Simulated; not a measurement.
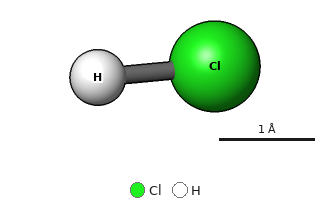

Figure 1. The starting structure (ball-and-stick view, seen at a tilt). Bond lengths as drawn: Cl–H 1.30 Å.

**Geometry relaxation, with input and output: HCl**

HCl, computed with RKS PBE0-D4/def2-TZVP.

Figures and captions count atoms from 1; the log counts them from 0 in places.

**The input**
```yaml
crystal:
  periodic: [false, false, false]
  atoms:
    - {symbol: Cl, position_ang: [-2.589319, 0.999753, 1.133594]}
    - {symbol: H, position_ang: [-1.333061, 0.927307, 0.818798]}
basis:
  gaussian: {orbitals: def2-TZVP}
hamiltonian: {xc: pbe0, dispersion: d4}
relax: {f_tol: 0.005, max_steps: 200}
```

Command:
```bash
dft run in.yaml --threads 4 --pin off --events-out ev --progress --plain --max-ram 9574MiB
```

**Log**
```
Functional definition: PBE0
  name "PBE0"
  cite "Adamo & Barone, J. Chem. Phys. 110, 6158 (1999) doi:10.1063/1.478522"
  cite "Perdew, Burke & Ernzerhof, Phys. Rev. Lett. 77, 3865 (1996) doi:10.1103/PhysRevLett.77.3865"
  parent pbe
  parameter a = 0.25
  parameter kappa = 0.804
  parameter beta = 0.06672455060314922
  exchange = (1 - a)*pbe_x(kappa = kappa, mu = beta*pi^2/3) + a*exact_x
  correlation = pbe_c(beta = beta)
312 factors; their error is unknown
mean field evaluation 1: about -12535.0526 eV, gradient 9.4e0 eV
mean field evaluation 2: about -12535.1298 eV, gradient 8.8e0 eV
mean field evaluation 4: about -12535.2726 eV, gradient 2.3e-1 eV
mean field evaluation 8: about -12535.3112 eV, gradient 6.0e-4 eV
mean field -12535.31122576 eV, -460.6641908075 hartree, gradient 4.2e-5 eV, S^2 0.000000; 0 other end points of the search recorded, 0 dependent functions left out
the calculation of the forces begins
reference -12535.31124120 eV, -460.6641913749 hartree; 9, 9 occupied and 34, 34 virtual orbitals, 312 factors
relax step   1: F+E_penalty+E_count = -12535.31581790 eV  Δ(F+E_penalty+E_count) = +0.000e0 eV  max|allowed force component| = 5.447e-1 eV/Å  Δτ_max = 0.0000 Å  (20 SCF iters, accepted)
these checks for a lower state are left out or cut short: starts, cluster_reference, orbital_swaps, neighbouring_geometries, increment
312 factors; their error is unknown
mean field evaluation 16: about -12535.3156 eV, gradient 9.3e-6 eV
mean field -12535.31561325 eV, -460.6643520449 hartree, gradient 9.6e-6 eV, S^2 0.000000; 0 other end points of the search recorded, 0 dependent functions left out
the calculation of the forces begins
reference -12535.31562863 eV, -460.6643526101 hartree; 9, 9 occupied and 34, 34 virtual orbitals, 312 factors
relax step   2: F+E_penalty+E_count = -12535.32019688 eV  Δ(F+E_penalty+E_count) = -4.379e-3 eV  max|allowed force component| = 2.228e-1 eV/Å  Δτ_max = 0.0055 Å  (25 SCF iters, accepted)
these checks for a lower state are left out or cut short: starts, cluster_reference, orbital_swaps, neighbouring_geometries, increment
312 factors; their error is unknown
mean field -12535.31645782 eV, -460.6643830822 hartree, gradient 1.0e-5 eV, S^2 0.000000; 0 other end points of the search recorded, 0 dependent functions left out
the calculation of the forces begins
reference -12535.31647316 eV, -460.6643836460 hartree; 9, 9 occupied and 34, 34 virtual orbitals, 312 factors
relax step   3: F+E_penalty+E_count = -12535.32103555 eV  Δ(F+E_penalty+E_count) = -8.387e-4 eV  max|allowed force component| = 6.796e-3 eV/Å  Δτ_max = 0.0037 Å  (24 SCF iters, accepted)
these checks for a lower state are left out or cut short: starts, cluster_reference, orbital_swaps, neighbouring_geometries, increment
312 factors; their error is unknown
mean field evaluation 32: about -12535.3165 eV, gradient 4.0e-6 eV
mean field -12535.31645820 eV, -460.6643830961 hartree, gradient 4.0e-6 eV, S^2 0.000000; 0 other end points of the search recorded, 0 dependent functions left out
the calculation of the forces begins
reference -12535.31647354 eV, -460.6643836600 hartree; 9, 9 occupied and 34, 34 virtual orbitals, 312 factors
relax step   4: F+E_penalty+E_count = -12535.32103618 eV  Δ(F+E_penalty+E_count) = -6.237e-7 eV  max|allowed force component| = 2.879e-3 eV/Å  Δτ_max = 0.0002 Å  (17 SCF iters, accepted)
```

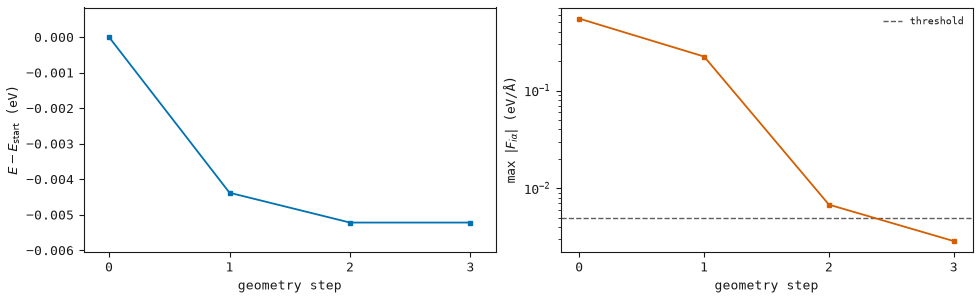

Figure 2. Progress of the relaxation, step by step (the first geometry is step 0 here and step 1 in the log). The largest moves after the best rigid fit, 0.009 Å, are those of Cl1 and H2. Largest moves by element: H 0.009 Å, Cl 0.009 Å. Distances before and after: Cl1–H2 1.297 → 1.279 Å. After 3 geometry steps the energy has fallen by 0.005 eV. The largest force component goes from 0.54 to 0.0029 eV/Å. (Atoms are counted from 1 in the order of the input.)

```
312 factors; their error is unknown
mean field -12535.31645820 eV, -460.6643830961 hartree, gradient 2.0e-5 eV, S^2 0.000000; 1 other end points of the search recorded, 0 dependent functions left out
the calculation of the forces begins
reference -12535.31647354 eV, -460.6643836600 hartree; 9, 9 occupied and 34, 34 virtual orbitals, 312 factors
Total energy: -12535.32105152 eV, -460.6645518977 hartree
Atom 0 at    -2.580524     0.999246     1.131390 Å, force     0.002878    -0.000166    -0.000721 eV/Å
Atom 1 at    -1.341856     0.927814     0.821002 Å, force    -0.002878     0.000166     0.000721 eV/Å
Dipole moment:     0.254360    -0.014668    -0.063738 e Å
```

**Trajectory as extended XYZ (Å, eV, eV/Å), 4 frames, from step=1 to step=4**
```
2
Properties=species:S:1:pos:R:3:forces:R:3 step=1 energy=-12535.31582
Cl   -2.5893    0.9998    1.1336    0.5446  -0.0314  -0.1365
H    -1.3331    0.9273    0.8188   -0.5446   0.0314   0.1365
2
Properties=species:S:1:pos:R:3:forces:R:3 step=2 energy=-12535.32020
Cl   -2.5840    0.9994    1.1323    0.2228  -0.0129  -0.0558
H    -1.3384    0.9276    0.8201   -0.2228   0.0129   0.0558
2
Properties=species:S:1:pos:R:3:forces:R:3 step=3 energy=-12535.32104
Cl   -2.5804    0.9992    1.1314   -0.0068   0.0004   0.0017
H    -1.3420    0.9278    0.8210    0.0068  -0.0004  -0.0017
2
Properties=species:S:1:pos:R:3:forces:R:3 step=4 energy=-12535.32104
Cl   -2.5805    0.9992    1.1314    0.0029  -0.0002  -0.0007
H    -1.3419    0.9278    0.8210   -0.0029   0.0002   0.0007
```

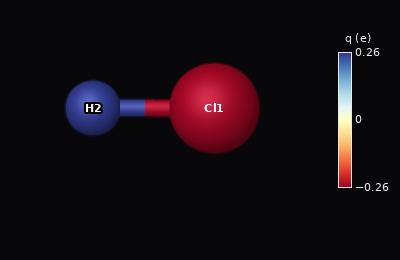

Figure 3. Mulliken charges, as the colour of each atom (ball-and-stick view, seen on its broad side; atoms are numbered from 1 in the order of the input; Mulliken charges depend strongly on the basis). By element: Cl −0.25 and H +0.25 e.

**Key numbers**

```csv
quantity,value
outcome,converged
total energy,−12535.3211 eV
mean-field energy,−12535.3165 eV
dispersion energy,−0.0046 eV
SCF solution under orbital rotations,stable
largest force (length of the vector) at the end,0.003 eV/Å
dipole moment,1.26 D
hardware,"4 threads of Arm Neoverse V2, 23 GiB of memory available, shared host"
wall time,0.55 s (CPU time 1.4 s)
peak memory,0.51 GiB
```
